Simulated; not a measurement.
# Run report: CuPd$_{6}$, geometry relaxation (part 1 of 3)

- system: CuPd$_{6}$ (slab, 7 atoms in the cell)
- method: DFT PBE, scalar-relativistic, plane waves, PAW, no spin polarisation

The structure derives from an entry of the Crystallography Open Database. The input holds or restrains some coordinates. Forces given for the steps count only the free coordinates. Figures and captions count atoms from 1; the log counts them from 0 in places.

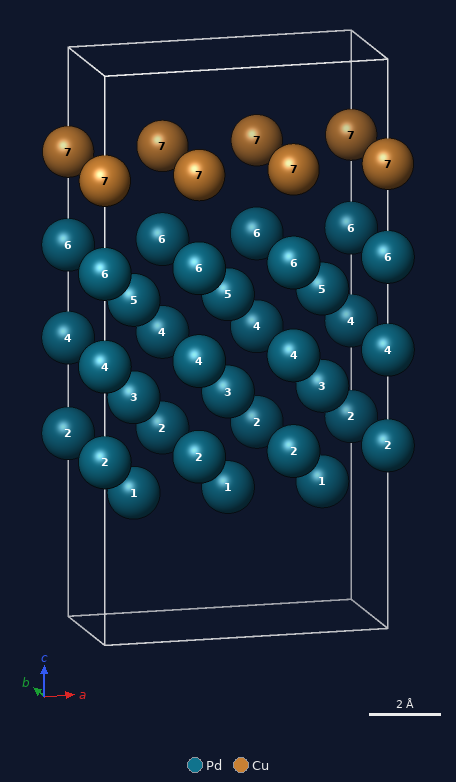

Fig. 1: The starting structure (spheres-only view of the 3 × 1 repeat of the cell, with the vacuum cut short, seen slightly off an axis; atoms are numbered from 1 in the order of the input). An atom can appear more than once, as a periodic image.

Input
```yaml
crystal:
  lattice:
    - [2.7876806238, 0.0, 0.0]
    - [0.0, 3.9423757457, 0.0]
    - [0.0, 0.0, 25.9692015594]
  atoms:
    - { symbol: Pd, position: [0.5, 0.5, 0.3273107947] }
    - { symbol: Pd, position: [0.0, 0.0, 0.3809836159] }
    - { symbol: Pd, position: [0.5, 0.5, 0.4346564371] }
    - { symbol: Pd, position: [0.0, 0.0, 0.4885096678] }
    - { symbol: Pd, position: [0.5, 0.5, 0.5440407447] }
    - { symbol: Pd, position: [0.0, 0.0, 0.5928281311] }
    - { symbol: Cu, position: [0.0, 0.0, 0.6975675854] }
basis:
  ecutwfc: 420
kpoints:
  mp_grid: { grid: [10, 7, 1] }
hamiltonian:
  xc: pbe
scf:
  occupations: { method: gaussian, width: 0.1 }
output:
  forces: true
  eigenvalues: true
  write_density: true
  write_potential: true
  elf: true
  volumetric_format: npy
relax:
  adjacent_minimum: "off"
  f_tol: 0.03
  max_steps: 70
  constraints: [{ sites: [0, 1, 2] }]
efield:
  axis: 3
  dipole_correction: true
```

Run as:
```bash
dft run input.yaml --threads 2 --pin off --max-ram 5120MiB --backend cpu --events-out ev --progress --plain --runs-dir out
```

Output
```
Engine: dft, x86_64-unknown-linux-gnu
Pseudopotentials: kind: paw
Pseudopotential: Pd, paw, valence charge 18, recommended cutoff 420 eV (normal), Pd.paw
Pseudopotential: Cu, paw, valence charge 19, recommended cutoff 420 eV (normal), Cu.paw
Functional definition: PBE
  parameter kappa = 0.804
  parameter beta = 0.06672455060314922
  exchange = pbe_x(kappa = kappa, mu = beta*pi^2/3)
  correlation = pbe_c(beta = beta)
Crystal: 7 atoms, lattice volume = 285.404 Å³
Basis set: ecut = 420 eV, 5599 PW (Γ), exchange–correlation on 40×54×360 points (8 copies of the dense FFT grid, shifted against one another)
Bands: 77, of which v1, the nominal top of the filled ones, is band 64 counted from 1 (63 counted from 0)
Symmetry: 4 space group operations
Space group: Pmm2 (ITA 25), of the structure as read, at distance tolerance 6.6e-5 Å
k-points: 24 of 70
Non-local potential: Pd, projectors of the file, l = 0: 2, l = 1: 2, l = 2: 2, l = 3: 1
Non-local potential: Cu, projectors of the file, l = 0: 3, l = 1: 2, l = 2: 3, l = 3: 1
PAW form: soft (Blöchl's): semilocal exchange-correlation on the pseudo side does not see the compensation charge
PAW one-centre angular grid: Pd, 590 points (default); XC on 64 Gauss nodes
PAW one-centre angular grid: Cu, 590 points (default); XC on 64 Gauss nodes
Initial density: superposition of atomic densities (neutral atoms: chi_scale 0, normalization atom), corrected by the library's trained network
Initial wavefunctions: pseudopotential atomic-orbital guess
Functional: x = pbe(κ = 0.804, μ = 0.2195149727645171), c = pbe(β = 0.06672455060314922)
SCF iter   1: F=—  HF=-48458.786365 eV  |F-HF|=—  |Δ(HF+E_count)|=         —  Δρ=1.11e-2  dr2=3.48e0  ethr=1.77e-3  p=0.009 e·Å  D=5.77e-3 V/Å  ΔV_dip=-0.15 eV  dr2_dipole=9.84e-1  V_vac-E_F(+/−)=4.36/4.51 eV  ⟨swp⟩=6.8  Hψ=7310  notcnv=0  defer=42
efield: sawtooth ramp at fractional position 0.9624 (placed from the atoms, in the widest stretch of the axis that holds none; the zero of the levels goes with the place), width 0.1000; the density the first Hamiltonian is built on has a dipole p = 0.009 e·Å; the dipole correction subtracts the counter field D = 5.77e-3 V/Å, which shifts the + side's vacuum level by -0.15 eV against the − side's; the planar-averaged density in the ramp window peaks in size at 3.6e-5 e/Å³
preconditioner: auto → LDOS  [metal: Δε(μ)=0.011 eV  Ē_g=6.467 eV  σ=0.100 eV  W_gap=0.06  n_scr=62 (ndim 8)  ℏωp=18.5 eV  f_vac=0.546  D(μ)=13.58/eV (n_scr^D=132)  β→1.0]
SCF iter   2: F=—  HF=-48458.754882 eV  |F-HF|=—  |Δ(HF+E_count)|=   3.15e-2  Δρ=4.16e-3  dr2=7.02e-2  ethr=1.77e-3  p=0.032 e·Å  D=2.01e-2 V/Å  ΔV_dip=-0.52 eV  dr2_dipole=1.08e-2  V_vac-E_F(+/−)=4.26/4.79 eV  ⟨swp⟩=1.8  Hψ=2204  notcnv=0  defer=104
SCF iter   3: F=—  HF=-48458.759480 eV  |F-HF|=—  |Δ(HF+E_count)|=   4.60e-3  Δρ=2.30e-3  dr2=6.41e-2  ethr=5.53e-5  p=0.022 e·Å  D=1.40e-2 V/Å  ΔV_dip=-0.36 eV  dr2_dipole=6.01e-3  V_vac-E_F(+/−)=4.28/4.64 eV  ⟨swp⟩=2.0  Hψ=2719  notcnv=0  defer=125
SCF iter   4: F=—  HF=-48458.754903 eV  |F-HF|=—  |Δ(HF+E_count)|=   4.58e-3  Δρ=1.06e-3  dr2=1.70e-2  ethr=5.04e-5  p=0.025 e·Å  D=1.61e-2 V/Å  ΔV_dip=-0.42 eV  dr2_dipole=1.47e-3  V_vac-E_F(+/−)=4.26/4.68 eV  ⟨swp⟩=1.5  Hψ=1886  notcnv=0  defer=125
SCF iter   5: F=—  HF=-48458.755156 eV  |F-HF|=—  |Δ(HF+E_count)|=   2.53e-4  Δρ=1.27e-3  dr2=4.52e-3  ethr=1.34e-5  p=0.026 e·Å  D=1.62e-2 V/Å  ΔV_dip=-0.42 eV  dr2_dipole=4.58e-7  V_vac-E_F(+/−)=4.28/4.70 eV  ⟨swp⟩=2.0  Hψ=2049  notcnv=0  defer=102
SCF iter   6: F=—  HF=-48458.754684 eV  |F-HF|=—  |Δ(HF+E_count)|=   4.72e-4  Δρ=2.76e-4  dr2=7.59e-4  ethr=3.56e-6  p=0.027 e·Å  D=1.70e-2 V/Å  ΔV_dip=-0.44 eV  dr2_dipole=7.88e-5  V_vac-E_F(+/−)=4.26/4.70 eV  ⟨swp⟩=2.0  Hψ=2378  notcnv=0  defer=90
SCF iter   7: F=—  HF=-48458.754672 eV  |F-HF|=—  |Δ(HF+E_count)|=   1.25e-5  Δρ=1.56e-4  dr2=1.17e-4  ethr=5.97e-7  p=0.027 e·Å  D=1.69e-2 V/Å  ΔV_dip=-0.44 eV  dr2_dipole=3.86e-8  V_vac-E_F(+/−)=4.26/4.70 eV  ⟨swp⟩=1.8  Hψ=2026  notcnv=0  defer=89
SCF iter   8: F=—  HF=-48458.754707 eV  |F-HF|=—  |Δ(HF+E_count)|=   3.55e-5  Δρ=7.76e-5  dr2=3.55e-5  ethr=9.25e-8  p=0.027 e·Å  D=1.70e-2 V/Å  ΔV_dip=-0.44 eV  dr2_dipole=1.73e-7  V_vac-E_F(+/−)=4.26/4.71 eV  ⟨swp⟩=2.0  Hψ=2266  notcnv=0  defer=89
SCF iter   9: F=-48458.754699 eV  HF=-48458.754708 eV  |F-HF|=8.37e-6  |Δ(HF+E_count)|=   3.82e-7  Δρ=3.83e-5  dr2=1.12e-5  ethr=1.77e-8  p=0.027 e·Å  D=1.70e-2 V/Å  ΔV_dip=-0.44 eV  dr2_dipole=2.56e-7  V_vac-E_F(+/−)=4.26/4.71 eV  ⟨swp⟩=21.1  Hψ=17403  notcnv=0
SCF 1 converged in 9 iterations: F = -48458.754699 eV  dr2 = 1.12e-5
  Residual-converged pass: ⟨swp⟩=1.0  Hψ=1945  notcnv=0  max |occ|·‖R‖ = 7.1e-9 eV (tolerance 1.0e-8 eV)  dr2=1.12e-5  dr2_onsite=1.73e-7  max |Δocc| = 4.4e-11
  greatest PAW one-centre occupation: 1.000 electrons in one spin orbital (limit 2), on the Cu atom at site 6 (counted from 0), in its partial waves of l = 0
relax step   1: F+E_penalty+E_count = -48458.75469934 eV  Δ(F+E_penalty+E_count) = +0.000e0 eV  max|allowed force component| = 9.323e-1 eV/Å  Δτ_max = 0.0000 Å  (9 SCF iters, dr2 threshold 2.25e-5 eV, accepted)
Initial density: handed on by an earlier stage of this run
Initial wavefunctions: those handed on with the density
iter 1 solved again at ethr=4.40e-4 eV; its pass at ethr=3.10e-3 eV (dr2=5.58e-1 eV) is discarded
SCF iter   1: F=—  HF=-48458.954586 eV  |F-HF|=—  |Δ(HF+E_count)|=         —  Δρ=1.04e-2  dr2=4.51e-1  ethr=4.40e-4  p=0.027 e·Å  D=1.70e-2 V/Å  ΔV_dip=-0.44 eV  dr2_dipole=1.19e-1  V_vac-E_F(+/−)=4.26/4.71 eV  ⟨swp⟩=1.0  Hψ=6512  notcnv=0  defer=114
efield: sawtooth ramp at fractional position 0.9624 (handed on by an earlier solve), width 0.1000; the density the first Hamiltonian is built on has a dipole p = 0.027 e·Å; the dipole correction subtracts the counter field D = 1.70e-2 V/Å, which shifts the + side's vacuum level by -0.44 eV against the − side's; the planar-averaged density in the ramp window peaks in size at 4.0e-6 e/Å³
preconditioner: auto → LDOS  [metal: Δε(μ)=0.002 eV  Ē_g=6.505 eV  σ=0.100 eV  W_gap=0.01  n_scr=62 (ndim 8)  ℏωp=18.5 eV  f_vac=0.549  D(μ)=14.74/eV (n_scr^D=144)  β→1.0]
SCF iter   2: F=—  HF=-48458.935242 eV  |F-HF|=—  |Δ(HF+E_count)|=   1.93e-2  Δρ=4.12e-3  dr2=1.66e-1  ethr=3.55e-4  p=0.029 e·Å  D=1.82e-2 V/Å  ΔV_dip=-0.47 eV  dr2_dipole=5.01e-2  V_vac-E_F(+/−)=4.27/4.75 eV  ⟨swp⟩=2.1  Hψ=2357  notcnv=0  defer=114
SCF iter   3: F=—  HF=-48458.945066 eV  |F-HF|=—  |Δ(HF+E_count)|=   9.82e-3  Δρ=8.50e-3  dr2=1.51e-1  ethr=1.31e-4  p=0.043 e·Å  D=2.75e-2 V/Å  ΔV_dip=-0.71 eV  dr2_dipole=7.93e-3  V_vac-E_F(+/−)=4.02/4.73 eV  ⟨swp⟩=2.1  Hψ=3722  notcnv=0  defer=127
SCF iter   4: F=—  HF=-48458.925205 eV  |F-HF|=—  |Δ(HF+E_count)|=   1.99e-2  Δρ=1.25e-3  dr2=1.11e-2  ethr=1.19e-4  p=0.037 e·Å  D=2.38e-2 V/Å  ΔV_dip=-0.62 eV  dr2_dipole=3.08e-3  V_vac-E_F(+/−)=4.12/4.73 eV  ⟨swp⟩=2.0  Hψ=2671  notcnv=0  defer=129
SCF iter   5: F=—  HF=-48458.929169 eV  |F-HF|=—  |Δ(HF+E_count)|=   3.96e-3  Δρ=8.32e-4  dr2=1.73e-3  ethr=8.74e-6  p=0.038 e·Å  D=2.44e-2 V/Å  ΔV_dip=-0.63 eV  dr2_dipole=1.01e-5  V_vac-E_F(+/−)=4.10/4.73 eV  ⟨swp⟩=2.0  Hψ=2430  notcnv=0  defer=129
SCF iter   6: F=—  HF=-48458.929604 eV  |F-HF|=—  |Δ(HF+E_count)|=   4.35e-4  Δρ=2.88e-4  dr2=3.20e-4  ethr=1.36e-6  p=0.038 e·Å  D=2.39e-2 V/Å  ΔV_dip=-0.62 eV  dr2_dipole=1.56e-5  V_vac-E_F(+/−)=4.11/4.73 eV  ⟨swp⟩=2.0  Hψ=2569  notcnv=0  defer=129
SCF iter   7: F=—  HF=-48458.929690 eV  |F-HF|=—  |Δ(HF+E_count)|=   8.59e-5  Δρ=1.40e-4  dr2=8.19e-5  ethr=2.52e-7  p=0.038 e·Å  D=2.38e-2 V/Å  ΔV_dip=-0.62 eV  dr2_dipole=2.42e-6  V_vac-E_F(+/−)=4.11/4.73 eV  ⟨swp⟩=2.0  Hψ=2514  notcnv=0  defer=129
SCF iter   8: F=-48458.929668 eV  HF=-48458.929686 eV  |F-HF|=1.79e-5  |Δ(HF+E_count)|=   3.95e-6  Δρ=6.23e-5  dr2=2.52e-5  ethr=4.28e-8  p=0.038 e·Å  D=2.38e-2 V/Å  ΔV_dip=-0.62 eV  dr2_dipole=5.10e-8  V_vac-E_F(+/−)=4.11/4.73 eV  ⟨swp⟩=20.2  Hψ=18935  notcnv=0
SCF 2 converged in 8 iterations: F = -48458.929668 eV  dr2 = 2.52e-5
relax step   2: F+E_penalty+E_count = -48458.92966843 eV  Δ(F+E_penalty+E_count) = -1.750e-1 eV  max|allowed force component| = 3.408e-1 eV/Å  Δτ_max = 0.1981 Å  (8 SCF iters, dr2 threshold 5.43e-5 eV, accepted)
iter 1 solved again at ethr=7.68e-4 eV; its pass at ethr=3.10e-3 eV (dr2=9.76e-1 eV) is discarded
SCF iter   1: F=—  HF=-48458.975157 eV  |F-HF|=—  |Δ(HF+E_count)|=         —  Δρ=1.05e-2  dr2=8.17e-1  ethr=7.68e-4  p=0.038 e·Å  D=2.38e-2 V/Å  ΔV_dip=-0.62 eV  dr2_dipole=2.89e-1  V_vac-E_F(+/−)=4.08/4.69 eV  ⟨swp⟩=1.0  Hψ=6495  notcnv=0  defer=126
efield: sawtooth ramp at fractional position 0.9624 (handed on by an earlier solve), width 0.1000; the density the first Hamiltonian is built on has a dipole p = 0.038 e·Å; the dipole correction subtracts the counter field D = 2.38e-2 V/Å, which shifts the + side's vacuum level by -0.62 eV against the − side's; the planar-averaged density in the ramp window peaks in size at 8.5e-6 e/Å³
preconditioner: auto → LDOS  [metal: Δε(μ)=0.003 eV  Ē_g=6.550 eV  σ=0.100 eV  W_gap=0.01  n_scr=62 (ndim 8)  ℏωp=18.5 eV  f_vac=0.554  D(μ)=14.44/eV (n_scr^D=144)  β→1.0]
SCF iter   2: F=—  HF=-48458.977161 eV  |F-HF|=—  |Δ(HF+E_count)|=   2.00e-3  Δρ=6.86e-3  dr2=3.49e-1  ethr=6.43e-4  p=0.033 e·Å  D=2.09e-2 V/Å  ΔV_dip=-0.54 eV  dr2_dipole=7.98e-2  V_vac-E_F(+/−)=4.19/4.73 eV  ⟨swp⟩=2.1  Hψ=2693  notcnv=0  defer=126
SCF iter   3: F=—  HF=-48458.942938 eV  |F-HF|=—  |Δ(HF+E_count)|=   3.42e-2  Δρ=5.76e-3  dr2=7.77e-2  ethr=2.75e-4  p=0.042 e·Å  D=2.69e-2 V/Å  ΔV_dip=-0.70 eV  dr2_dipole=6.82e-3  V_vac-E_F(+/−)=4.03/4.72 eV  ⟨swp⟩=2.1  Hψ=2924  notcnv=0  defer=127
SCF iter   4: F=—  HF=-48458.933426 eV  |F-HF|=—  |Δ(HF+E_count)|=   9.51e-3  Δρ=1.03e-3  dr2=4.43e-3  ethr=6.12e-5  p=0.037 e·Å  D=2.35e-2 V/Å  ΔV_dip=-0.61 eV  dr2_dipole=5.55e-4  V_vac-E_F(+/−)=4.11/4.72 eV  ⟨swp⟩=2.0  Hψ=3194  notcnv=0  defer=125
SCF iter   5: F=—  HF=-48458.933171 eV  |F-HF|=—  |Δ(HF+E_count)|=   2.55e-4  Δρ=4.82e-4  dr2=7.66e-4  ethr=3.49e-6  p=0.039 e·Å  D=2.49e-2 V/Å  ΔV_dip=-0.65 eV  dr2_dipole=4.55e-5  V_vac-E_F(+/−)=4.08/4.72 eV  ⟨swp⟩=2.0  Hψ=2609  notcnv=0  defer=127
SCF iter   6: F=—  HF=-48458.933414 eV  |F-HF|=—  |Δ(HF+E_count)|=   2.43e-4  Δρ=3.35e-4  dr2=4.33e-4  ethr=6.03e-7  p=0.039 e·Å  D=2.47e-2 V/Å  ΔV_dip=-0.64 eV  dr2_dipole=5.84e-5  V_vac-E_F(+/−)=4.08/4.72 eV  ⟨swp⟩=1.8  Hψ=1924  notcnv=0  defer=127
SCF iter   7: F=—  HF=-48458.933559 eV  |F-HF|=—  |Δ(HF+E_count)|=   1.45e-4  Δρ=1.76e-4  dr2=1.16e-4  ethr=3.41e-7  p=0.039 e·Å  D=2.46e-2 V/Å  ΔV_dip=-0.64 eV  dr2_dipole=9.46e-6  V_vac-E_F(+/−)=4.08/4.72 eV  ⟨swp⟩=1.8  Hψ=1930  notcnv=0  defer=127
SCF iter   8: F=—  HF=-48458.933567 eV  |F-HF|=—  |Δ(HF+E_count)|=   8.19e-6  Δρ=4.47e-5  dr2=7.89e-6  ethr=9.14e-8  p=0.039 e·Å  D=2.45e-2 V/Å  ΔV_dip=-0.64 eV  dr2_dipole=1.16e-6  V_vac-E_F(+/−)=4.08/4.72 eV  ⟨swp⟩=2.0  Hψ=2333  notcnv=0  defer=127
iter 9 did not close the SCF: its close was put off until two iterations running show no level that it waits for move by more than its bar (scf_convergence_deferred on its scf_iter line)
SCF iter   9: F=-48458.933572 eV  HF=-48458.933569 eV  |F-HF|=2.87e-6  |Δ(HF+E_count)|=   2.67e-6  Δρ=1.35e-5  dr2=7.92e-7  ethr=5.71e-9  p=0.039 e·Å  D=2.45e-2 V/Å  ΔV_dip=-0.64 eV  dr2_dipole=3.18e-8  V_vac-E_F(+/−)=4.08/4.72 eV  ⟨swp⟩=19.8  Hψ=16110  notcnv=0
iter 10 did not close the SCF: its close was put off until two iterations running show no level that it waits for move by more than its bar (scf_convergence_deferred on its scf_iter line)
SCF iter  10: F=-48458.933573 eV  HF=-48458.933573 eV  |F-HF|=6.90e-8  |Δ(HF+E_count)|=   3.32e-6  Δρ=6.90e-6  dr2=3.58e-7  ethr=6.23e-10  p=0.039 e·Å  D=2.45e-2 V/Å  ΔV_dip=-0.64 eV  dr2_dipole=3.16e-8  V_vac-E_F(+/−)=4.08/4.72 eV  ⟨swp⟩=13.2  Hψ=14121  notcnv=0
iter 11 did not close the SCF: its close was put off until two iterations running show no level that it waits for move by more than its bar (scf_convergence_deferred on its scf_iter line)
SCF iter  11: F=-48458.933573 eV  HF=-48458.933573 eV  |F-HF|=1.63e-8  |Δ(HF+E_count)|=   1.94e-7  Δρ=4.07e-6  dr2=8.86e-8  ethr=2.82e-10  p=0.039 e·Å  D=2.45e-2 V/Å  ΔV_dip=-0.64 eV  dr2_dipole=3.66e-11  V_vac-E_F(+/−)=4.08/4.72 eV  ⟨swp⟩=11.5  Hψ=13493  notcnv=0
SCF iter  12: F=-48458.933573 eV  HF=-48458.933573 eV  |F-HF|=1.26e-7  |Δ(HF+E_count)|=   6.45e-8  Δρ=2.10e-6  dr2=3.04e-8  ethr=6.97e-11  p=0.039 e·Å  D=2.45e-2 V/Å  ΔV_dip=-0.64 eV  dr2_dipole=3.31e-10  V_vac-E_F(+/−)=4.08/4.72 eV  ⟨swp⟩=9.2  Hψ=12457  notcnv=0
SCF 3 converged in 12 iterations: F = -48458.933573 eV  dr2 = 3.04e-8
relax step   3: F+E_penalty+E_count = -48458.93357297 eV  Δ(F+E_penalty+E_count) = -3.905e-3 eV  max|allowed force component| = 3.698e-1 eV/Å  Δτ_max = 0.1472 Å  (12 SCF iters, dr2 threshold 7.26e-6 eV, accepted)
SCF iter   1: F=—  HF=-48458.952378 eV  |F-HF|=—  |Δ(HF+E_count)|=         —  Δρ=4.35e-3  dr2=5.05e-2  ethr=1.24e-3  p=0.039 e·Å  D=2.45e-2 V/Å  ΔV_dip=-0.64 eV  dr2_dipole=4.54e-3  V_vac-E_F(+/−)=4.09/4.73 eV  ⟨swp⟩=4.2  Hψ=3979  notcnv=0  defer=131
efield: sawtooth ramp at fractional position 0.9624 (handed on by an earlier solve), width 0.1000; the density the first Hamiltonian is built on has a dipole p = 0.039 e·Å; the dipole correction subtracts the counter field D = 2.45e-2 V/Å, which shifts the + side's vacuum level by -0.64 eV against the − side's; the planar-averaged density in the ramp window peaks in size at 9.6e-6 e/Å³
preconditioner: auto → LDOS  [metal: Δε(μ)=0.006 eV  Ē_g=6.544 eV  σ=0.100 eV  W_gap=0.03  n_scr=62 (ndim 8)  ℏωp=18.5 eV  f_vac=0.553  D(μ)=14.27/eV (n_scr^D=136)  β→1.0]
SCF iter   2: F=—  HF=-48458.952834 eV  |F-HF|=—  |Δ(HF+E_count)|=   4.56e-4  Δρ=2.67e-3  dr2=5.04e-2  ethr=3.98e-5  p=0.040 e·Å  D=2.51e-2 V/Å  ΔV_dip=-0.65 eV  dr2_dipole=6.72e-3  V_vac-E_F(+/−)=4.08/4.73 eV  ⟨swp⟩=2.1  Hψ=3333  notcnv=0  defer=133
SCF iter   3: F=—  HF=-48458.945980 eV  |F-HF|=—  |Δ(HF+E_count)|=   6.85e-3  Δρ=1.88e-3  dr2=1.17e-2  ethr=3.96e-5  p=0.039 e·Å  D=2.49e-2 V/Å  ΔV_dip=-0.65 eV  dr2_dipole=1.50e-4  V_vac-E_F(+/−)=4.08/4.73 eV  ⟨swp⟩=2.0  Hψ=2855  notcnv=0  defer=133
SCF iter   4: F=—  HF=-48458.944106 eV  |F-HF|=—  |Δ(HF+E_count)|=   1.87e-3  Δρ=1.09e-3  dr2=2.44e-3  ethr=9.25e-6  p=0.041 e·Å  D=2.61e-2 V/Å  ΔV_dip=-0.68 eV  dr2_dipole=4.43e-5  V_vac-E_F(+/−)=4.05/4.73 eV  ⟨swp⟩=2.0  Hψ=3335  notcnv=0  defer=133
SCF iter   5: F=—  HF=-48458.943720 eV  |F-HF|=—  |Δ(HF+E_count)|=   3.87e-4  Δρ=1.74e-4  dr2=1.25e-4  ethr=1.92e-6  p=0.040 e·Å  D=2.53e-2 V/Å  ΔV_dip=-0.66 eV  dr2_dipole=1.55e-5  V_vac-E_F(+/−)=4.07/4.73 eV  ⟨swp⟩=2.0  Hψ=2519  notcnv=0  defer=133
SCF iter   6: F=—  HF=-48458.943712 eV  |F-HF|=—  |Δ(HF+E_count)|=   7.30e-6  Δρ=1.05e-4  dr2=5.51e-5  ethr=9.85e-8  p=0.040 e·Å  D=2.55e-2 V/Å  ΔV_dip=-0.66 eV  dr2_dipole=1.16e-6  V_vac-E_F(+/−)=4.07/4.73 eV  ⟨swp⟩=2.0  Hψ=2335  notcnv=0  defer=133
SCF iter   7: F=-48458.943709 eV  HF=-48458.943712 eV  |F-HF|=3.64e-6  |Δ(HF+E_count)|=   1.58e-8  Δρ=2.68e-5  dr2=5.96e-6  ethr=1.44e-8  p=0.040 e·Å  D=2.55e-2 V/Å  ΔV_dip=-0.66 eV  dr2_dipole=7.42e-7  V_vac-E_F(+/−)=4.07/4.73 eV  ⟨swp⟩=18.4  Hψ=16918  notcnv=0
SCF 4 converged in 7 iterations: F = -48458.943709 eV  dr2 = 5.96e-6
relax step   4: F+E_penalty+E_count = -48458.94370857 eV  Δ(F+E_penalty+E_count) = -1.014e-2 eV  max|allowed force component| = 3.889e-2 eV/Å  Δτ_max = 0.0681 Å  (7 SCF iters, dr2 threshold 1.83e-5 eV, accepted)
```

A run of the PBE relaxation behind this (7 atoms in its input) took 2.9 min of wall time on 2 threads of Intel Xeon Platinum 8259CL (Skylake/Cascade Lake), with a peak memory of 0.86 GiB. The host was shared, so the time is rough. The program was a development build.
